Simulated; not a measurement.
**Run report: W₁₆Si, geometry relaxation (part 1 of 2)**

W₁₆Si (slab, 17 atoms in the cell), computed with DFT PBE, scalar-relativistic, plane waves, PAW, PAW set soft_1, no spin polarisation.

The structure derives from an entry of the Crystallography Open Database. The input holds or restrains some coordinates. Forces given for the steps count only the free coordinates. Figures and captions count atoms from 1; the log counts them from 0 in places.

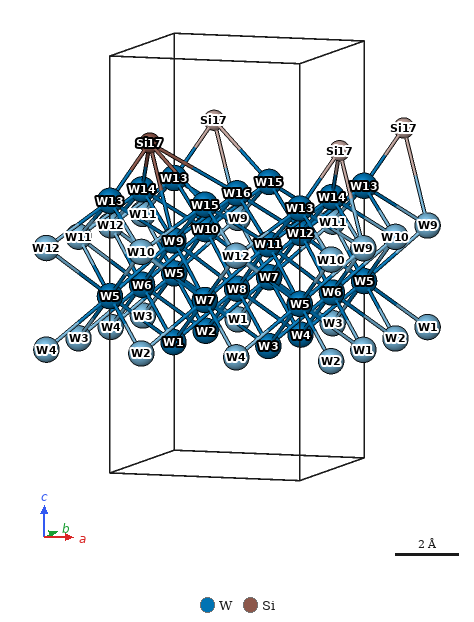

**Figure 1.** The starting structure (ball-and-stick view of the cell of the calculation, with the vacuum cut short, seen slightly off an axis; neighbours outside the cell are drawn fainter; atoms are numbered from 1 in the order of the input). An atom can appear more than once, as a periodic image.

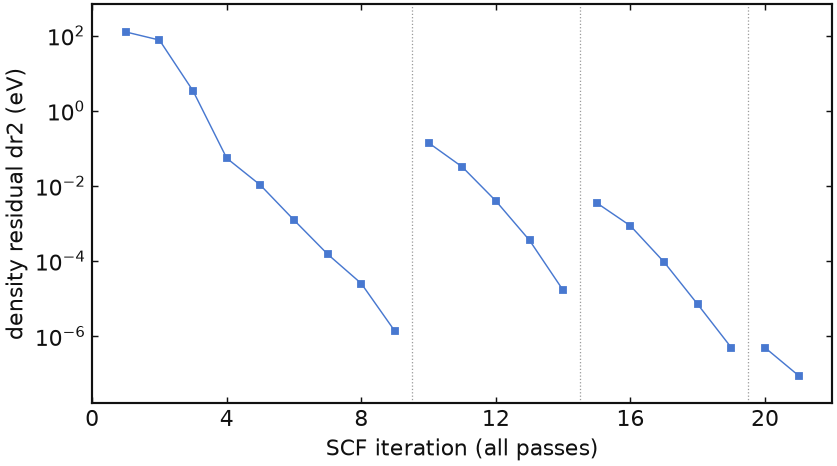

**Figure 2.** Convergence of the self-consistent field: density residual dr2 against the SCF iteration. The dotted lines part the SCF passes of the relaxation: geometry steps, rejected trials and re-solves on a re-selected basis. The passes take 9, 5, 5 and 2 iterations.

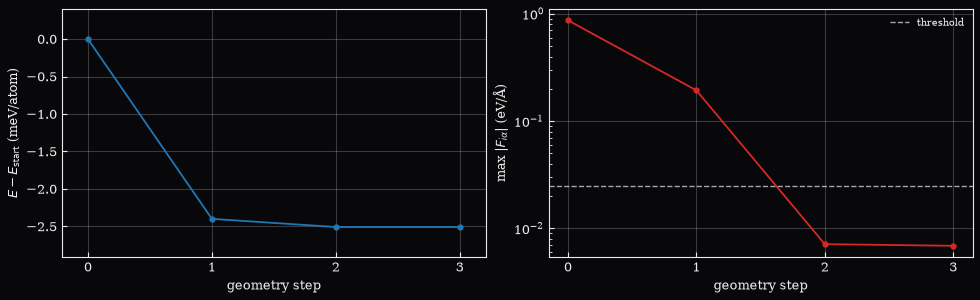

**Figure 3.** Progress of the restrained relaxation, step by step (the first geometry is step 0 here and step 1 in the log).

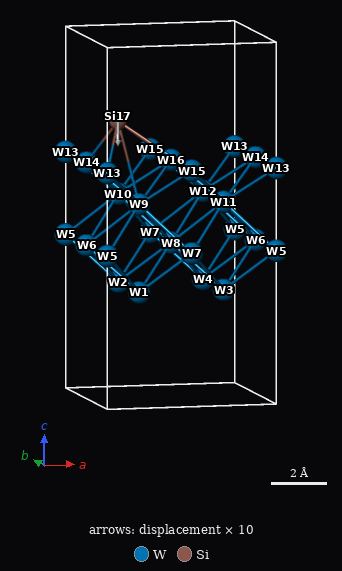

**Figure 4.** The starting structure with the displacements as white arrows, magnified 10 times (ball-and-stick view of the cell of the calculation, with the vacuum cut short, seen slightly off an axis). Si17 moves most: 0.096 Å. W stays in place. The cell doesn't change. Among the contacts that change: W9–Si17 3.191 → 3.098 Å, W13–Si17 2.460 → 2.395 Å, W15–Si17 3.334 → 3.287 Å. Among the angles that change: W13–Si17–W16 100.9° → 103.7°, W13–Si17–W14 80.7° → 83.3°. After 3 geometry steps the energy has fallen by 2.5 meV per atom. Largest force component: 0.87 eV/Å at the start, 0.0069 eV/Å at the end. (Atoms are counted from 1 in the order of the input.)

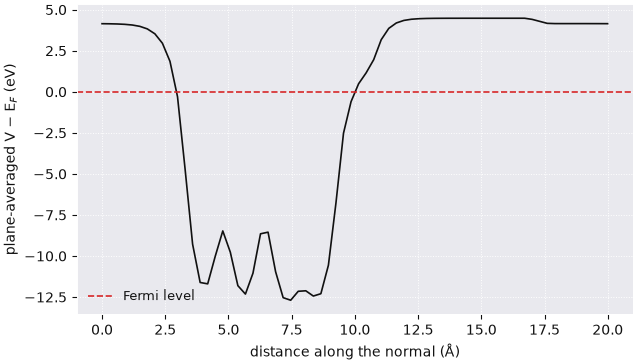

**Figure 5.** Plane average of the electrostatic potential energy of an electron across the cell, from the Fermi level. The vacuum level lies 4.48 eV above the Fermi level on the upper side and 4.15 eV on the lower.

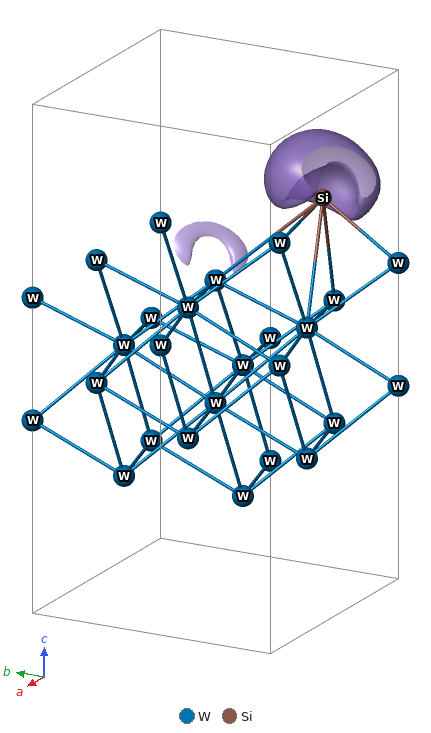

**Figure 6.** Isosurface of the electron localisation function at 0.8 (purple), seen at an oblique angle. Core shells and regions of very low density are left out. Sticks mark near contacts. Profiles from the grid: Si–W (2.39 Å): the ELF is about 0.50 at the midpoint. W–W (2.65 Å): the ELF is about 0.40 at the midpoint (no shared electron pair). In a PAW calculation such maps are meaningful between the atoms, not at the nuclei.

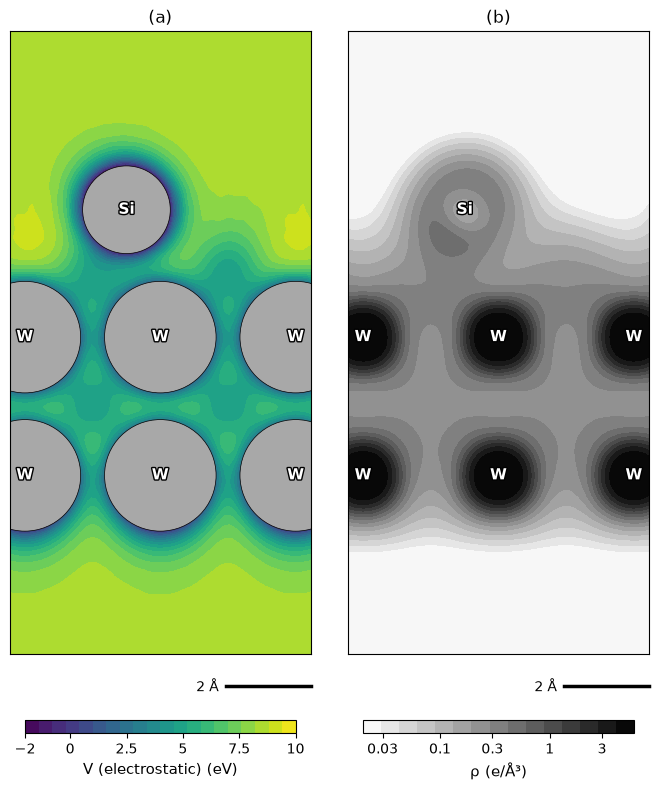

**Figure 7.** (a) electrostatic potential (local pseudopotential plus Hartree) felt by an electron; (b) valence charge density (pseudo) on the (010) plane of the calculation cell, a cut from vacuum to vacuum. Grey discs, where drawn, cover atomic cores. The density dies away to nearly zero in the vacuum.

These pictures come from the run below.

**The input**
```yaml
crystal:
  lattice:
    - [6.367398338, 0.0, 0.0]
    - [0.0, 6.367398338, 0.0]
    - [0.0, 0.0, 20.1425770443]
  atoms:
    - { symbol: W, position: [0.25, 0.25, 0.1985843217] }
    - { symbol: W, position: [0.25, 0.75, 0.1985843217] }
    - { symbol: W, position: [0.75, 0.25, 0.1985843217] }
    - { symbol: W, position: [0.75, 0.75, 0.1985843217] }
    - { symbol: W, position: [0.0, 0.0, 0.2776134142] }
    - { symbol: W, position: [0.0, 0.5, 0.2776134142] }
    - { symbol: W, position: [0.5, 0.0, 0.2776134142] }
    - { symbol: W, position: [0.5, 0.5, 0.2776134142] }
    - { symbol: W, position: [0.25, 0.25, 0.3599451664] }
    - { symbol: W, position: [0.25, 0.75, 0.3599451664] }
    - { symbol: W, position: [0.75, 0.25, 0.3599451664] }
    - { symbol: W, position: [0.75, 0.75, 0.3599451664] }
    - { symbol: W, position: [0.0, 0.0, 0.4290700751] }
    - { symbol: W, position: [0.0, 0.5, 0.4290700751] }
    - { symbol: W, position: [0.5, 0.0, 0.4290700751] }
    - { symbol: W, position: [0.5, 0.5, 0.4290700751] }
    - { symbol: Si, position: [0.125, 0.25, 0.5133520268] }
basis:
  ecutwfc: 420
kpoints:
  mp_grid: { grid: [4, 4, 1] }
hamiltonian:
  xc: pbe
  pseudopotentials: { kind: paw, paw: { folder: soft_1 } }
scf:
  occupations: { method: gaussian, width: 0.1 }
output:
  forces: true
  eigenvalues: true
  write_density: true
  write_potential: true
  elf: true
  volumetric_format: npy
relax:
  adjacent_minimum: "off"
  f_tol: 0.025
  max_steps: 16
  constraints:
    - { sites: [0, 1, 2, 3, 4, 5, 6, 7, 8, 9, 10, 11, 12, 13, 14, 15] }
    - { sites: [16], fix: xy }
efield:
  axis: 3
  dipole_correction: true
  ramp_width: 0.04
```

Launched with:
```bash
dft run input.yaml --threads 4 --pin off --max-ram 12288MiB --backend cpu --events-out ev --progress --plain --runs-dir out
```

**The program's output**
```
Engine: dft, x86_64-unknown-linux-gnu
Pseudopotentials: kind: paw
Pseudopotential: W, paw, valence charge 14, recommended cutoff 420 eV (normal), [file]
Pseudopotential: Si, paw, valence charge 4, recommended cutoff 420 eV (normal), [file]
Functional definition: PBE
  parameter kappa = 0.804
  parameter beta = 0.06672455060314922
  exchange = pbe_x(kappa = kappa, mu = beta*pi^2/3)
  correlation = pbe_c(beta = beta)
Crystal: 17 atoms, lattice volume = 816.656 Å³
Basis set: ecut = 420 eV, 15975 PW (Γ), exchange–correlation on 90×90×270 points (8 copies of the dense FFT grid, shifted against one another)
Bands: 137, of which v1, the nominal top of the filled ones, is band 114 counted from 1 (113 counted from 0)
Symmetry: 2 space group operations
Space group: Pm (ITA 6), of the structure as read, at distance tolerance 9.3e-5 Å
k-points: 9 of 16 (time reversal used)
Non-local potential: W, projectors of the file, l = 0: 3, l = 1: 2, l = 2: 2, l = 3: 1
Non-local potential: Si, projectors of the file, l = 0: 2, l = 1: 2, l = 2: 1
PAW form: soft (Blöchl's): semilocal exchange-correlation on the pseudo side does not see the compensation charge
PAW one-centre angular grid: W, 590 points (default); XC on 64 Gauss nodes
PAW one-centre angular grid: Si, 110 points (default); XC on 64 Gauss nodes
Initial density: superposition of atomic densities (neutral atoms: chi_scale 0, normalization atom)
Initial wavefunctions: pseudopotential atomic-orbital guess
Functional: x = pbe(κ = 0.804, μ = 0.2195149727645171), c = pbe(β = 0.06672455060314922)
SCF iter   1: F=—  HF=-166803.185815 eV  |F-HF|=—  |Δ(HF+E_count)|=         —  Δρ=4.70e-2  dr2=1.25e2  ethr=3.10e-3  p=-0.000 e·Å  D=-4.98e-7 V/Å  ΔV_dip=0.00 eV  dr2_dipole=1.12e1  V_vac-E_F(+/−)=6.84/6.84 eV  ⟨swp⟩=9.3  Hψ=6060  notcnv=0  defer=1
efield: sawtooth ramp at fractional position 0.8360 (placed from the atoms, in the widest stretch of the axis that holds none; the zero of the levels goes with the place), width 0.0400; the density the first Hamiltonian is built on has a dipole p = -0.000 e·Å; the dipole correction subtracts the counter field D = -4.98e-7 V/Å, which shifts the + side's vacuum level by +0.00 eV against the − side's; the planar-averaged density in the ramp window peaks in size at 4.4e-7 e/Å³
preconditioner: auto → LDOS  [metal: Δε(μ)=0.013 eV  Ē_g=4.778 eV  σ=0.100 eV  W_gap=0.07  n_scr=138 (ndim 8)  ℏωp=13.0 eV  f_vac=0.546  D(μ)=16.25/eV (n_scr^D=92)  β→1.0]
SCF iter   2: F=—  HF=-166796.091319 eV  |F-HF|=—  |Δ(HF+E_count)|=    7.09e0  Δρ=3.58e-2  dr2=7.61e1  ethr=3.10e-3  p=-0.300 e·Å  D=-6.64e-2 V/Å  ΔV_dip=1.34 eV  dr2_dipole=7.45e0  V_vac-E_F(+/−)=4.07/2.74 eV  ⟨swp⟩=5.0  Hψ=3062  notcnv=0  defer=124
SCF iter   3: F=—  HF=-166790.545638 eV  |F-HF|=—  |Δ(HF+E_count)|=    5.55e0  Δρ=7.14e-3  dr2=3.36e0  ethr=3.10e-3  p=-0.078 e·Å  D=-1.73e-2 V/Å  ΔV_dip=0.35 eV  dr2_dipole=3.25e-1  V_vac-E_F(+/−)=5.12/4.77 eV  ⟨swp⟩=4.2  Hψ=2631  notcnv=0  defer=108
SCF iter   4: F=—  HF=-166790.252640 eV  |F-HF|=—  |Δ(HF+E_count)|=   2.93e-1  Δρ=1.86e-3  dr2=5.46e-2  ethr=1.47e-3  p=-0.094 e·Å  D=-2.08e-2 V/Å  ΔV_dip=0.42 eV  dr2_dipole=1.50e-5  V_vac-E_F(+/−)=4.66/4.24 eV  ⟨swp⟩=3.1  Hψ=1597  notcnv=0  defer=116
SCF iter   5: F=—  HF=-166790.242710 eV  |F-HF|=—  |Δ(HF+E_count)|=   9.93e-3  Δρ=7.40e-4  dr2=1.05e-2  ethr=2.39e-5  p=-0.086 e·Å  D=-1.90e-2 V/Å  ΔV_dip=0.38 eV  dr2_dipole=1.11e-5  V_vac-E_F(+/−)=4.54/4.15 eV  ⟨swp⟩=3.3  Hψ=2565  notcnv=0  defer=118
SCF iter   6: F=—  HF=-166790.242860 eV  |F-HF|=—  |Δ(HF+E_count)|=   1.50e-4  Δρ=2.54e-4  dr2=1.23e-3  ethr=4.59e-6  p=-0.082 e·Å  D=-1.82e-2 V/Å  ΔV_dip=0.37 eV  dr2_dipole=6.42e-5  V_vac-E_F(+/−)=4.52/4.16 eV  ⟨swp⟩=2.0  Hψ=1724  notcnv=0  defer=118
SCF iter   7: F=—  HF=-166790.242910 eV  |F-HF|=—  |Δ(HF+E_count)|=   4.98e-5  Δρ=8.01e-5  dr2=1.52e-4  ethr=5.41e-7  p=-0.081 e·Å  D=-1.81e-2 V/Å  ΔV_dip=0.36 eV  dr2_dipole=2.31e-5  V_vac-E_F(+/−)=4.52/4.15 eV  ⟨swp⟩=3.4  Hψ=2331  notcnv=0  defer=118
SCF iter   8: F=—  HF=-166790.242947 eV  |F-HF|=—  |Δ(HF+E_count)|=   3.78e-5  Δρ=3.16e-5  dr2=2.52e-5  ethr=6.68e-8  p=-0.081 e·Å  D=-1.80e-2 V/Å  ΔV_dip=0.36 eV  dr2_dipole=3.71e-6  V_vac-E_F(+/−)=4.52/4.15 eV  ⟨swp⟩=2.1  Hψ=1598  notcnv=0  defer=118
SCF iter   9: F=-166790.242956 eV  HF=-166790.242955 eV  |F-HF|=8.14e-7  |Δ(HF+E_count)|=   7.52e-6  Δρ=9.37e-6  dr2=1.35e-6  ethr=6.85e-9  p=-0.081 e·Å  D=-1.80e-2 V/Å  ΔV_dip=0.36 eV  dr2_dipole=6.40e-8  V_vac-E_F(+/−)=4.51/4.15 eV  ⟨swp⟩=27.6  Hψ=13389  notcnv=0
SCF 1 converged in 9 iterations: F = -166790.242956 eV  dr2 = 1.35e-6
  greatest PAW one-centre occupation: 0.999 electrons in one spin orbital (limit 2), on the W atom at site 11 (counted from 0), in its partial waves of l = 0
relax step   1: F+E_penalty+E_count = -166790.24295578 eV  Δ(F+E_penalty+E_count) = +0.000e0 eV  max|allowed force component| = 8.707e-1 eV/Å  Δτ_max = 0.0000 Å  (9 SCF iters, dr2 threshold 1.56e-5 eV, accepted)
Initial density: handed on by an earlier stage of this run
Initial wavefunctions: those handed on with the density
iter 1 solved again at ethr=5.51e-5 eV; its pass at ethr=3.10e-3 eV (dr2=1.26e-1 eV) is discarded
SCF iter   1: F=—  HF=-166790.296528 eV  |F-HF|=—  |Δ(HF+E_count)|=         —  Δρ=1.84e-3  dr2=1.40e-1  ethr=5.51e-5  p=-0.081 e·Å  D=-1.80e-2 V/Å  ΔV_dip=0.36 eV  dr2_dipole=2.14e-2  V_vac-E_F(+/−)=4.52/4.16 eV  ⟨swp⟩=2.0  Hψ=3482  notcnv=0  defer=112
efield: sawtooth ramp at fractional position 0.8360 (handed on by an earlier solve), width 0.0400; the density the first Hamiltonian is built on has a dipole p = -0.081 e·Å; the dipole correction subtracts the counter field D = -1.80e-2 V/Å, which shifts the + side's vacuum level by +0.36 eV against the − side's; the planar-averaged density in the ramp window peaks in size at 3.5e-6 e/Å³
preconditioner: auto → LDOS  [metal: Δε(μ)=0.002 eV  Ē_g=4.133 eV  σ=0.100 eV  W_gap=0.01  n_scr=138 (ndim 8)  ℏωp=13.0 eV  f_vac=0.555  D(μ)=22.04/eV (n_scr^D=146)  β→1.0]
SCF iter   2: F=—  HF=-166790.290444 eV  |F-HF|=—  |Δ(HF+E_count)|=   6.08e-3  Δρ=1.22e-3  dr2=3.20e-2  ethr=5.51e-5  p=-0.068 e·Å  D=-1.50e-2 V/Å  ΔV_dip=0.30 eV  dr2_dipole=8.60e-4  V_vac-E_F(+/−)=4.45/4.15 eV  ⟨swp⟩=2.1  Hψ=1626  notcnv=0  defer=112
SCF iter   3: F=—  HF=-166790.284155 eV  |F-HF|=—  |Δ(HF+E_count)|=   6.29e-3  Δρ=3.28e-4  dr2=3.97e-3  ethr=1.41e-5  p=-0.074 e·Å  D=-1.63e-2 V/Å  ΔV_dip=0.33 eV  dr2_dipole=4.49e-4  V_vac-E_F(+/−)=4.48/4.15 eV  ⟨swp⟩=3.0  Hψ=2073  notcnv=0  defer=112
SCF iter   4: F=—  HF=-166790.283756 eV  |F-HF|=—  |Δ(HF+E_count)|=   3.98e-4  Δρ=9.75e-5  dr2=3.56e-4  ethr=1.74e-6  p=-0.072 e·Å  D=-1.60e-2 V/Å  ΔV_dip=0.32 eV  dr2_dipole=4.42e-5  V_vac-E_F(+/−)=4.47/4.15 eV  ⟨swp⟩=2.1  Hψ=1766  notcnv=0  defer=113
SCF iter   5: F=-166790.283738 eV  HF=-166790.283746 eV  |F-HF|=7.98e-6  |Δ(HF+E_count)|=   1.08e-5  Δρ=3.02e-5  dr2=1.66e-5  ethr=2.08e-8  p=-0.072 e·Å  D=-1.59e-2 V/Å  ΔV_dip=0.32 eV  dr2_dipole=8.92e-7  V_vac-E_F(+/−)=4.47/4.15 eV  ⟨swp⟩=21.9  Hψ=13384  notcnv=0
SCF 2 converged in 5 iterations: F = -166790.283738 eV  dr2 = 1.66e-5
relax step   2: F+E_penalty+E_count = -166790.28373773 eV  Δ(F+E_penalty+E_count) = -4.078e-2 eV  max|allowed force component| = 1.936e-1 eV/Å  Δτ_max = 0.1138 Å  (5 SCF iters, dr2 threshold 4.74e-5 eV, accepted)
SCF iter   1: F=—  HF=-166790.286076 eV  |F-HF|=—  |Δ(HF+E_count)|=         —  Δρ=3.05e-4  dr2=3.51e-3  ethr=1.59e-5  p=-0.072 e·Å  D=-1.59e-2 V/Å  ΔV_dip=0.32 eV  dr2_dipole=4.85e-4  V_vac-E_F(+/−)=4.47/4.15 eV  ⟨swp⟩=2.0  Hψ=1961  notcnv=0  defer=11
efield: sawtooth ramp at fractional position 0.8360 (handed on by an earlier solve), width 0.0400; the density the first Hamiltonian is built on has a dipole p = -0.072 e·Å; the dipole correction subtracts the counter field D = -1.59e-2 V/Å, which shifts the + side's vacuum level by +0.32 eV against the − side's; the planar-averaged density in the ramp window peaks in size at 3.5e-6 e/Å³
preconditioner: auto → LDOS  [metal: Δε(μ)=0.003 eV  Ē_g=4.124 eV  σ=0.100 eV  W_gap=0.02  n_scr=138 (ndim 8)  ℏωp=13.0 eV  f_vac=0.555  D(μ)=22.05/eV (n_scr^D=146)  β→1.0]
SCF iter   2: F=—  HF=-166790.285891 eV  |F-HF|=—  |Δ(HF+E_count)|=   1.84e-4  Δρ=2.02e-4  dr2=8.64e-4  ethr=1.54e-6  p=-0.074 e·Å  D=-1.64e-2 V/Å  ΔV_dip=0.33 eV  dr2_dipole=1.61e-5  V_vac-E_F(+/−)=4.48/4.15 eV  ⟨swp⟩=3.0  Hψ=2021  notcnv=0  defer=11
SCF iter   3: F=—  HF=-166790.285597 eV  |F-HF|=—  |Δ(HF+E_count)|=   2.94e-4  Δρ=5.24e-5  dr2=9.36e-5  ethr=3.79e-7  p=-0.073 e·Å  D=-1.62e-2 V/Å  ΔV_dip=0.33 eV  dr2_dipole=8.89e-6  V_vac-E_F(+/−)=4.48/4.15 eV  ⟨swp⟩=3.0  Hψ=1970  notcnv=0  defer=11
SCF iter   4: F=—  HF=-166790.285587 eV  |F-HF|=—  |Δ(HF+E_count)|=   1.05e-5  Δρ=1.42e-5  dr2=7.02e-6  ethr=4.10e-8  p=-0.073 e·Å  D=-1.62e-2 V/Å  ΔV_dip=0.33 eV  dr2_dipole=8.42e-7  V_vac-E_F(+/−)=4.48/4.15 eV  ⟨swp⟩=2.4  Hψ=1732  notcnv=0  defer=11
SCF iter   5: F=-166790.285587 eV  HF=-166790.285587 eV  |F-HF|=1.11e-7  |Δ(HF+E_count)|=   1.22e-7  Δρ=4.87e-6  dr2=4.93e-7  ethr=1.03e-9  p=-0.073 e·Å  D=-1.62e-2 V/Å  ΔV_dip=0.33 eV  dr2_dipole=4.15e-8  V_vac-E_F(+/−)=4.48/4.15 eV  ⟨swp⟩=18.9  Hψ=11209  notcnv=0
SCF 3 converged in 5 iterations: F = -166790.285587 eV  dr2 = 4.93e-7
relax step   3: F+E_penalty+E_count = -166790.28558670 eV  Δ(F+E_penalty+E_count) = -1.849e-3 eV  max|allowed force component| = 7.136e-3 eV/Å  Δτ_max = 0.0183 Å  (5 SCF iters, dr2 threshold 2.34e-6 eV, accepted)
iter 1 solved again at ethr=2.17e-10 eV; its pass at ethr=3.10e-3 eV (dr2=4.96e-7 eV) is discarded
SCF iter   1: F=—  HF=-166790.285591 eV  |F-HF|=—  |Δ(HF+E_count)|=         —  Δρ=4.87e-6  dr2=4.94e-7  ethr=2.17e-10  p=-0.073 e·Å  D=-1.62e-2 V/Å  ΔV_dip=0.33 eV  dr2_dipole=4.48e-8  V_vac-E_F(+/−)=4.48/4.15 eV  ⟨swp⟩=1.0  Hψ=2916  notcnv=0
efield: sawtooth ramp at fractional position 0.8360 (handed on by an earlier solve), width 0.0400; the density the first Hamiltonian is built on has a dipole p = -0.073 e·Å; the dipole correction subtracts the counter field D = -1.62e-2 V/Å, which shifts the + side's vacuum level by +0.33 eV against the − side's; the planar-averaged density in the ramp window peaks in size at 3.6e-6 e/Å³
preconditioner: auto → LDOS  [metal: Δε(μ)=0.003 eV  Ē_g=4.124 eV  σ=0.100 eV  W_gap=0.01  n_scr=138 (ndim 8)  ℏωp=13.0 eV  f_vac=0.555  D(μ)=22.05/eV (n_scr^D=146)  β→1.0]
SCF iter   2: F=-166790.285587 eV  HF=-166790.285587 eV  |F-HF|=5.52e-8  |Δ(HF+E_count)|=   3.60e-6  Δρ=2.01e-6  dr2=8.89e-8  ethr=4.39e-11  p=-0.073 e·Å  D=-1.62e-2 V/Å  ΔV_dip=0.33 eV  dr2_dipole=4.54e-10  V_vac-E_F(+/−)=4.48/4.15 eV  ⟨swp⟩=9.1  Hψ=9017  notcnv=0
SCF 4 converged in 2 iterations: F = -166790.285587 eV  dr2 = 8.89e-8
```

Timing: the PBE relaxation behind this (17 atoms in its input) needed 48 s of wall time on 4 threads of Intel Xeon 6975P-C (Granite Rapids), with a peak memory of 2.6 GiB. The host was shared, so the time is rough. The program was a development build.
